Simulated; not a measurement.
# Charge state −1 of Mg_i (4-fold void) in MgH2 (P4_2/mnm), part 2 of 2

Wanted: the geometry of Mg_i (4-fold void) at charge −1 in MgH2 (P4_2/mnm), and the states that it brings. We take a cell of 96 host atoms with 1 Mg put in.

Plane-wave PAW DFT, PBE and PBEsol; relaxation and single points of a defect supercell at fixed charge in a uniform background.

So far: The starting structure; Relaxing the atoms, PBE.

### Step 2. Relaxing the atoms, PBE (continued)

Level of this step: plane-wave PAW DFT, PBE; relaxation of all atoms of a defect supercell at fixed charge in a uniform background.

Step by step:

| step | energy less that of the first step (eV) | largest force component (eV/Å) |
| --- | --- | --- |
| 1 | 0.0000 | 3.2606 |
| 2 | -2.2354 | 1.4320 |
| 3 | -2.8812 | 0.2508 |
| 4 | -3.0024 | 0.2680 |
| 5 | -3.0970 | 0.2424 |
| 6 | -3.1555 | 0.0976 |
| 7 | -3.1796 | 0.0425 |
| 8 | -3.1820 | 0.0081 |

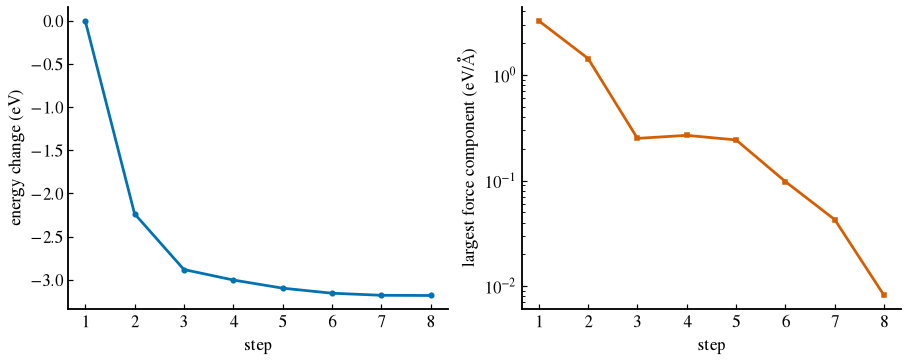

Energy and largest force along the relaxation.

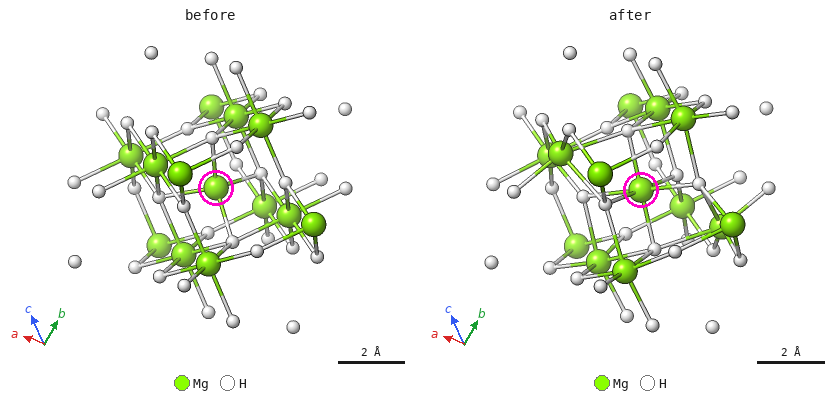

Before and after: the atoms that start within 5 Å of the centre. Mg97, which moves most, is ringed if it is among them. Bonds to atoms that aren't drawn are left out.

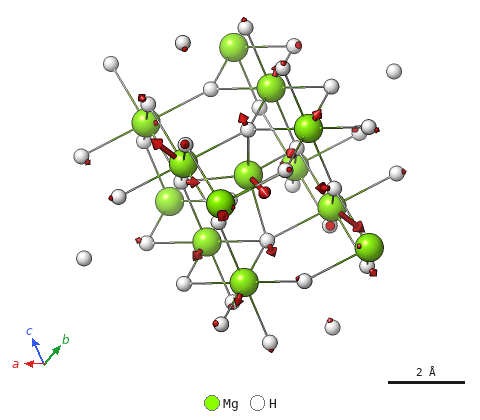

Displacements in the relaxation from the typed sites near the centre, exaggerated, the mean shift taken out; the longest in the cell stands for 0.73 Å. Bonds to atoms that aren't drawn are left out.

The atoms that moved most (Å, from the sites as typed, ahead of the random displacement, the mean shift of all atoms taken out):

| atom | dx | dy | dz | length |
| --- | --- | --- | --- | --- |
| Mg97 | 0.000 | -0.002 | 0.726 | 0.726 |
| Mg26 | -0.170 | -0.497 | 0.003 | 0.525 |
| Mg85 | 0.168 | 0.494 | 0.003 | 0.522 |
| H82 | 0.102 | -0.122 | -0.193 | 0.251 |
| H53 | -0.102 | 0.121 | -0.193 | 0.250 |
| Mg40 | 0.213 | -0.013 | -0.077 | 0.226 |
| Mg87 | -0.212 | 0.013 | -0.077 | 0.226 |
| H83 | -0.150 | -0.158 | -0.009 | 0.218 |

The largest force component ends at 0.0081 eV/Å, within the tolerance of 0.02 eV/Å. The energy fell by 3.18 eV, counted from the randomly displaced start.

Neighbours of Mg97 at the end:

| atom | distance (Å) |
| --- | --- |
| H83 | 1.846 |
| H44 | 1.846 |
| H42 | 1.987 |
| H93 | 1.988 |
| H53 | 1.994 |
| H82 | 1.995 |
| Mg26 | 2.759 |
| Mg85 | 2.759 |

### Step 3. Single point

Defect states can disperse in a cell of this size, so the energy is taken again at a 2×2×2 shifted mesh, on the relaxed structure. This run also reports how far each state near the gap is spread, and the spin density at the nuclei.

The sampling is now a 2×2×2 shifted mesh.

File qm1_M1.point/input.yaml:

```yaml
crystal:
  checkpoint: "../qm1_M1.relax.run"
  host: checkpoint
total_charge: -1
basis:
  ecutwfc: 420
  xc_grid: 2
hamiltonian:
  xc: pbe
kpoints:
  mp_grid: { grid: [2, 2, 2], shift: [0.5, 0.5, 0.5] }
magnetization:
  spin_polarized: true
  initial_magnetization: 1
  spin_locking: { lock_magnetization: hard }
scf:
  occupations: { method: fermi_dirac, width: 0.01 }
  max_iter: 60
output:
  forces: true
  eigenvalues: true
  charged_corrections:
    epsilon: [3.95, 3.95, 4.0]
    static_epsilon: [11.34, 11.34, 8.61]
    defect_position: [0.4375, 0.6875, 0.5625]
  eigenstates: { localisation: true }
  populations: true
  efg: {}
checkpoint:
  read: "../qm1_M1.relax.run"
  write: "../qm1_M1.point.run"
  compress: false
  write_wavefunctions: false
  write_every: 100000
```

Started as:

```
dft run input.yaml --threads 4 --pin off --max-ram 6594MiB --backend cpu --events-out ev --progress --plain --runs-dir out
```

Numbers of over 12 decimals in the logs are rounded to 6 here.

Output:

```text
[...]
crystal.checkpoint: the structure is that of <dir>, a `relax` run, at its step 8: its result, under pbe at a charge of -1 e; 97 atoms read, 0 with a starting moment; crystal.structure_sha256 for this input is
[...]
Crystal: 97 atoms, lattice volume = 983.289 Å³
Basis set: ecut = 420 eV, 19225 PW (Γ), exchange–correlation on 150×150×180 points (8 copies of the dense FFT grid, shifted against one another)
Bands: 295, of which v1, the nominal top of the filled ones, is band 198 counted from 1 (197 counted from 0)
Symmetry: 1 space group operations
[...]
k-points: 4 of 8 (time reversal used)
[...]
Stability of the state it starts from, as read at its close in the collinear treatment: not read negative (Ritz values of 1 − χ₀K, real part plus size of imaginary part, from 0.47 to 1.3, by its mixing steps under no symmetry); [...]
Starting moments: Σ|m| = 1 μB on 97 of 97 sites; this step starts from the density that it was given
[...]
iter 1 solved again at ethr=8.30e-6 eV; its pass at ethr=3.10e-3 eV (dr2=3.28e-2 eV) is discarded
[...]
SCF iter   9: F=-64508.983028 eV  HF=-64508.983028 eV  |F-HF|=1.96e-10  |Δ(HF+E_count)|=   3.61e-9  Δρ=7.10e-8 (↑7.10e-8 ↓6.20e-8)  dr2=4.37e-10  dr2_m=5.94e-12  M=1.000 μB ∫|m|=1.060 μB  ethr=1.00e-12  ⟨swp⟩=1.0  Hψ=5703  notcnv=0
SCF 1 converged in 9 iterations: F = -64508.983028 eV  dr2 = 4.37e-10
[...]
SCF converged after 9 iterations
[...]
an eigenvalue changed by more than its tolerance at an iteration that met the thresholds in force, so the SCF went on 1 time: the last check was not made
the last check of whether an eigenvalue changes by more than its tolerance under the output density was not made (no_room)
Magnetization: 1.0000 μB (198.0000 up, 197.0000 down)
Absolute magnetization: 1.0601 μB (∫|ρ↑−ρ↓|, with the PAW one-centre terms)
[...]
Per-site moments (μB) at R_I (Å): [(0.00322595, 0.794344), (0.00191871, 0.787071), (0.002477, 0.796615), [... 94 left out ...]
Free energy (F): -64508.983028 eV
[...]
Internal energy: -64508.979683 eV  (E = F + TS)
E sigma→0 (E₀):  -64508.981355 eV
Entropy (-TS):   -0.003345 eV (-0.034 meV/atom)
Fermi energy:    6.080140 (↑ 6.151381, ↓ 5.935599) eV
[...]
--- Forces (eV/Å), atoms counted from 1 ---
  atom   1  Mg     0.00133595     0.00924587    -0.01182979
  atom   2  Mg     0.00968132     0.01154875    -0.02378297
  [... 21 atoms left out ...]
  atom  24  H     -0.08891762     0.05073638    -0.00140864
  [... 15 atoms left out ...]
  atom  40  Mg    -0.02787122    -0.01102329    -0.02377171
  [... 1 atom left out ...]
  atom  42  H     -0.04910432    -0.04781523     0.02249318
  [... 1 atom left out ...]
  atom  44  H      0.06184496    -0.03108692     0.00767781
  [... 8 atoms left out ...]
  atom  53  H     -0.02838633    -0.03379157    -0.01273353
  [... 28 atoms left out ...]
  atom  82  H      0.02907437     0.03308967     0.00008899
  atom  83  H     -0.06219832     0.03154588    -0.01855518
  [... 3 atoms left out ...]
  atom  87  Mg     0.02320407     0.00152163    -0.02883202
  [... 5 atoms left out ...]
  atom  93  H      0.04940930     0.04909058     0.03352431
  [... 3 atoms left out ...]
  atom  97  Mg    -0.00049531     0.00142972    -0.00330753
  max |Σ_I F_I| component: 2.40e-6 eV/Å
--- PAW observables at the nuclei: V_zz in 10²¹ V/m², potentials from the cell's mean, atoms counted from 1 ---
  [... 46 lines on atoms farther from the defect left out ...]
  atom  24  H  V_zz =    -0.497500   η = 0.8492   by run symmetry: allowed
            electrostatic potential = -39.031239 V   contact ρ = 2.938688 e/Å³   contact ρ_s (e/Å³): all electrons -0.003124, valence -0.003144
  [... 30 lines on atoms farther from the defect left out ...]
  atom  40  Mg V_zz =    -0.829303   η = 0.7656   by run symmetry: allowed
[...]
atom  42  H  V_zz =    -0.299394   η = 0.6122   by run symmetry: allowed
[...]
atom  44  H  V_zz =    +0.201994   η = 0.7772   by run symmetry: allowed
[...]
atom  53  H  V_zz =    -0.289864   η = 0.5744   by run symmetry: allowed
[...]
atom  82  H  V_zz =    -0.290142   η = 0.5058   by run symmetry: allowed
[...]
atom  83  H  V_zz =    +0.202939   η = 0.7713   by run symmetry: allowed
[...]
atom  87  Mg V_zz =    -0.827306   η = 0.7850   by run symmetry: allowed
[...]
atom  93  H  V_zz =    -0.298349   η = 0.6572   by run symmetry: allowed
[...]
atom  97  Mg V_zz =    +1.403867   η = 0.9661   by run symmetry: allowed
[...]
F Makov-Payne    = n/a  (the rows are of the electrons' constant alone; dft place-levels tells what screens the charge)
[...]
--- Band table (eV; the first three rows and the last of 8) ---
[...]
[... further k-points left out ...]
--- Löwdin populations: 97 sites ---
  site symbol       q [e]    m [muB]
     0     Mg      8.6095     0.0250
     1     Mg      8.5909     0.0125
  [... 21 atoms left out ...]
    23      H      1.6801     0.0011
  [... 15 atoms left out ...]
    39     Mg      8.6312     0.0225
  [... 1 atom left out ...]
    41      H      1.6631    -0.0017
  [... 1 atom left out ...]
    43      H      1.6507    -0.0004
  [... 8 atoms left out ...]
    52      H      1.6634    -0.0019
  [... 28 atoms left out ...]
    81      H      1.6637    -0.0018
    82      H      1.6506    -0.0004
  [... 3 atoms left out ...]
    86     Mg      8.6351     0.0210
  [... 5 atoms left out ...]
    92      H      1.6629    -0.0018
  [... 3 atoms left out ...]
    96     Mg      8.6547     0.0114
  spilling = 0.008615 (of n_electrons = 395.000000)
```

The job ended after 3.4 min (4 threads of Arm Neoverse V2, shared host; peak memory 5.6 GiB).

Reading the cycles: dr2 is the Hartree energy of the density residual (eV), the measure of convergence; HF is the Harris–Foulkes estimate of the energy, which meets the free energy F at convergence.

Under PBE at a 2×2×2 shifted mesh the largest force component on this structure is 0.09 eV/Å.

From eigenstates.tsv, first k-point; energies on the run's zero. The participation number counts the atoms that a state is spread over, of 97; bands count from 0.

| spin | band | energy (eV) | occupation | participation | largest share on | share |
| --- | --- | --- | --- | --- | --- | --- |
| down | 191 | 1.666 | 1.00 | 49.0 | H84 | 0.05 |
| down | 192 | 1.698 | 1.00 | 42.6 | H21 | 0.04 |
| down | 193 | 1.726 | 1.00 | 50.6 | H11 | 0.05 |
| down | 194 | 1.738 | 1.00 | 48.4 | H56 | 0.04 |
| down | 195 | 1.877 | 1.00 | 61.3 | H33 | 0.03 |
| down | 196 | 5.769 | 1.00 | 87.5 | Mg26 | 0.02 |
| down | 197 | 6.009 | 0.00 | 82.2 | Mg87 | 0.02 |
| down | 198 | 6.281 | 0.00 | 87.3 | H82 | 0.02 |
| down | 199 | 6.439 | 0.00 | 53.4 | H44 | 0.04 |
| down | 200 | 6.611 | 0.00 | 76.9 | H82 | 0.03 |
| down | 201 | 6.632 | 0.00 | 63.4 | H53 | 0.04 |
| up | 192 | 1.690 | 1.00 | 42.7 | H66 | 0.04 |
| up | 193 | 1.716 | 1.00 | 51.1 | H11 | 0.05 |
| up | 194 | 1.729 | 1.00 | 46.6 | H43 | 0.04 |
| up | 195 | 1.869 | 1.00 | 61.4 | H33 | 0.03 |
| up | 196 | 5.694 | 1.00 | 85.4 | Mg26 | 0.02 |
| up | 197 | 5.949 | 1.00 | 79.5 | H83 | 0.02 |
| up | 198 | 6.241 | 0.00 | 86.8 | H82 | 0.02 |
| up | 199 | 6.371 | 0.00 | 52.0 | H44 | 0.04 |
| up | 200 | 6.526 | 0.00 | 58.9 | H93 | 0.04 |
| up | 201 | 6.565 | 0.00 | 76.2 | H53 | 0.03 |
| up | 202 | 6.696 | 0.00 | 80.7 | H36 | 0.02 |

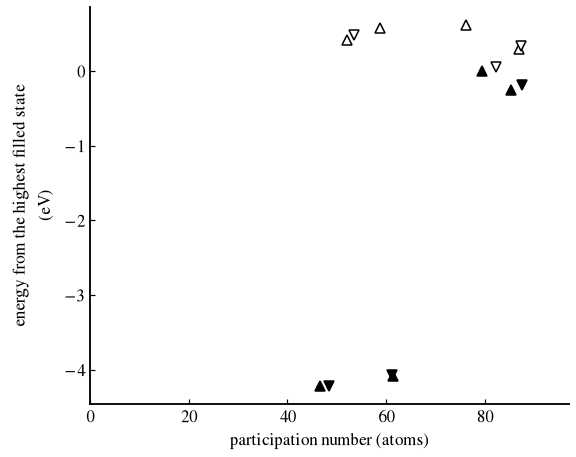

States next to the filling edge at the first k-point: energy against spread. Filled marks are occupied, open marks empty; triangles up and down are the spins.

Valence electrons by atom (Löwdin), nearest atoms first, with the excess over far atoms of the same element, which can also hold differences between inequivalent host sites (the log counts sites from 0):

| atom | distance from the centre (Å) | electrons | excess |
| --- | --- | --- | --- |
| Mg97 | 0.73 | 8.655 | 0.060 |
| H42 | 1.59 | 1.663 | -0.020 |
| H93 | 1.60 | 1.663 | -0.020 |
| H83 | 1.99 | 1.651 | -0.033 |
| H44 | 1.99 | 1.651 | -0.033 |
| H53 | 2.54 | 1.663 | -0.020 |
| H82 | 2.54 | 1.664 | -0.020 |
| Mg40 | 2.60 | 8.631 | 0.037 |

The atoms' spheres hold 0.16 of the 1 μB, none over 0.01 μB.

Contact couplings A = (2/3) μ0 ge μB gN μN ρs / (2S h), for each element's most abundant magnetic isotope:

| atom | isotope | distance from the centre (Å) | contact spin density (e/Å³) | A (MHz) |
| --- | --- | --- | --- | --- |
| Mg26 | 25Mg | 2.86 | 0.675 | -27.4 |
| Mg85 | 25Mg | 2.87 | 0.668 | -27.1 |
| Mg49 | 25Mg | 4.37 | 0.508 | -20.6 |
| Mg74 | 25Mg | 4.38 | 0.494 | -20.1 |
| Mg14 | 25Mg | 3.18 | 0.479 | -19.5 |
| Mg37 | 25Mg | 3.17 | 0.469 | -19.0 |
| Mg76 | 25Mg | 3.38 | 0.346 | -14.0 |
| Mg40 | 25Mg | 2.60 | 0.344 | -14.0 |
| Mg62 | 25Mg | 5.74 | 0.318 | -12.9 |
| Mg1 | 25Mg | 5.74 | 0.316 | -12.8 |

### Step 4. Single point, PBEsol

PBEsol on the same structure is run to see how far the result rests on the functional, though not on the errors that semilocal functionals share; the sampling changes too, to the zone centre alone, so differences hold both changes.

The sampling is now the zone centre alone.

File qm1_M1.pbesol/input.yaml:

```yaml
crystal:
  checkpoint: "../qm1_M1.relax.run"
  host: checkpoint
total_charge: -1
basis:
  ecutwfc: 420
  xc_grid: 2
hamiltonian:
  xc: pbesol
kpoints:
  mp_grid: { grid: [1, 1, 1] }
magnetization:
  spin_polarized: true
  initial_magnetization: 1
  spin_locking: { lock_magnetization: hard }
scf:
  occupations: { method: fermi_dirac, width: 0.01 }
  max_iter: 60
output:
  forces: true
  eigenvalues: true
  charged_corrections:
    epsilon: [3.95, 3.95, 4.0]
    static_epsilon: [11.34, 11.34, 8.61]
    defect_position: [0.4375, 0.6875, 0.5625]
checkpoint:
  read: "../qm1_M1.relax.run"
  write: "../qm1_M1.pbesol.run"
  compress: false
  write_wavefunctions: false
  write_every: 100000
```

Output:

```text
[...]
Warning: checkpoint.read: hamiltonian.xc differs: saved pbe, current pbesol; the SCF iterates under this deck's functional from the saved state
[...]
Crystal: 97 atoms, lattice volume = 983.289 Å³
Basis set: ecut = 420 eV, 19225 PW (Γ), exchange–correlation on 150×150×180 points (8 copies of the dense FFT grid, shifted against one another)
Bands: 295, of which v1, the nominal top of the filled ones, is band 198 counted from 1 (197 counted from 0)
Symmetry: 1 space group operations
[...]
k-points: 1
[...]
SCF iter   9: F=-64108.195091 eV  HF=-64108.195091 eV  |F-HF|=2.18e-10  |Δ(HF+E_count)|=   4.07e-9  Δρ=1.33e-7 (↑7.80e-8 ↓1.33e-7)  dr2=5.20e-10  dr2_m=2.28e-11  M=1.000 μB ∫|m|=1.112 μB  ethr=1.44e-12  ⟨swp⟩=3.0  Hψ=1336  notcnv=0
SCF 1 converged in 9 iterations: F = -64108.195091 eV  dr2 = 5.20e-10
[...]
SCF converged after 9 iterations
[...]
--- Forces (eV/Å), atoms counted from 1 ---
  atom   1  Mg     0.00180200     0.00135846    -0.00198415
  atom   2  Mg    -0.00102327    -0.00353854    -0.00740954
  [... 21 atoms left out ...]
  atom  24  H      0.00231673     0.00552266     0.01119202
  [... 15 atoms left out ...]
  atom  40  Mg    -0.00846756    -0.00709953     0.00706221
  [... 1 atom left out ...]
  atom  42  H      0.00048753    -0.01366792     0.01640298
  [... 1 atom left out ...]
  atom  44  H      0.02426436     0.02768683    -0.00284918
  [... 8 atoms left out ...]
  atom  53  H      0.00764086    -0.00654072    -0.00175263
  [... 28 atoms left out ...]
  atom  82  H     -0.00687711     0.00697630    -0.00148081
  atom  83  H     -0.02433906    -0.02763554    -0.00261834
  [... 3 atoms left out ...]
  atom  87  Mg     0.00889214     0.00638655     0.00616165
  [... 5 atoms left out ...]
  atom  93  H      0.00041950     0.01407788     0.01519676
  [... 3 atoms left out ...]
  atom  97  Mg    -0.00070649     0.00110935    -0.00367332
  max |Σ_I F_I| component: 7.99e-5 eV/Å
[...]
--- Band table (eV) ---
[...]
[key lines of the parts left out:]
Magnetization: 1.0000 μB (198.0000 up, 197.0000 down)
Free energy (F): -64108.195091 eV
Fermi energy:    5.543116 (↑ 5.622544, ↓ 5.542382) eV
```

The job ended after 17 s (4 threads; peak memory 1.9 GiB).

Under PBEsol at the zone centre alone the largest force component on this structure is 0.03 eV/Å. Filled and empty levels lie 0.05 eV apart, against 0.07 eV under PBE at the same k-points.

The atoms' spheres hold 0.17 of the 1 μB, none over 0.01 μB.

From the caveats of place-levels on the PBE run of this state at a 2×2×2 shifted mesh, each cut to its opening words:

- charge −1 (1 μB): how wide its charge is, is not read beside other atoms or cores, and a band state would take no correction
- charge −1 (1 μB): a band-filling correction moves a carrier to the host's band edge, which changes its energy by -0.449 eV
- charge −1 (1 μB): its moments are held at its close (magnetization.spin_locking), by a field of 0.071 eV a Bohr magneton, and its energy and levels are of the state that this [...]

### Step 5. Results

```
charge                                                                 : −1
total moment                                                           : 1.00 μB, locked in the input
energy gained in the first finished relaxation of this state as set up : 3.18 eV, from the start as set up
largest displacement from the places given at the start (PBE)          : 0.73 Å
neighbours of Mg97 (PBE)                                               : H 1.85, H 1.85, H 1.99, H 1.99, H 1.99, H 1.99 Å
states at the filling edge                                             : filled in part
```

What this shows: At charge −1 the cell relaxes by 3.18 eV from its start (a figure that depends in part on that start) in its first finished relaxation; after the last one (PBE) atoms stand up to 0.73 Å from the places given at the start. place-levels (PBE) holds charge −1 at 1 μB, and puts (0/−1) at 3.74 eV (with band filling) above the valence top, with a gap of 3.72 eV. The energy fell by 3.182 eV from the randomly displaced start; against the sites as typed, Mg97 ends farthest off, by 0.73 Å, once the mean shift is taken out. Mg97 ends 0.73 Å from where it was put, so the defect's name tells the start alone. Under PBE at a 2×2×2 shifted mesh, some levels at the filling edge are filled in part, under a smearing of 0.01 eV. Under PBE at a 2×2×2 shifted mesh, the place-levels run that reads this state adds a band-filling term of -0.45 eV, which it does where it finds carriers beyond a band edge of the host. Under PBE the spin or a carrier reads as spread out; as far as it is, those hyperfine couplings shrink as the cell grows and aren't those of a centre alone. Under PBEsol at the zone centre alone, the place-levels run that reads this state adds a band-filling term of -0.07 eV, which it does where it finds carriers beyond a band edge of the host. Keep in mind: PBE makes the gap too small and tends to spread out bound carriers.

[Logs are printed without paths, hosts, clocks, repeated set-up lines and the standing remarks that a program may print on its own settings, such as how far it seeks lower states.]

[Hosts, paths, dates, database ids (printed as entryN), source tags and the programs' standing remarks are cut or masked in the printed files.]

[A defect's name tells the site on which it was built; relaxed atoms can leave that site.]

[For some hosts the program warned that the k-mesh of the response run may be too coarse for force constants and the static dielectric constant; such warnings are not shown here.]
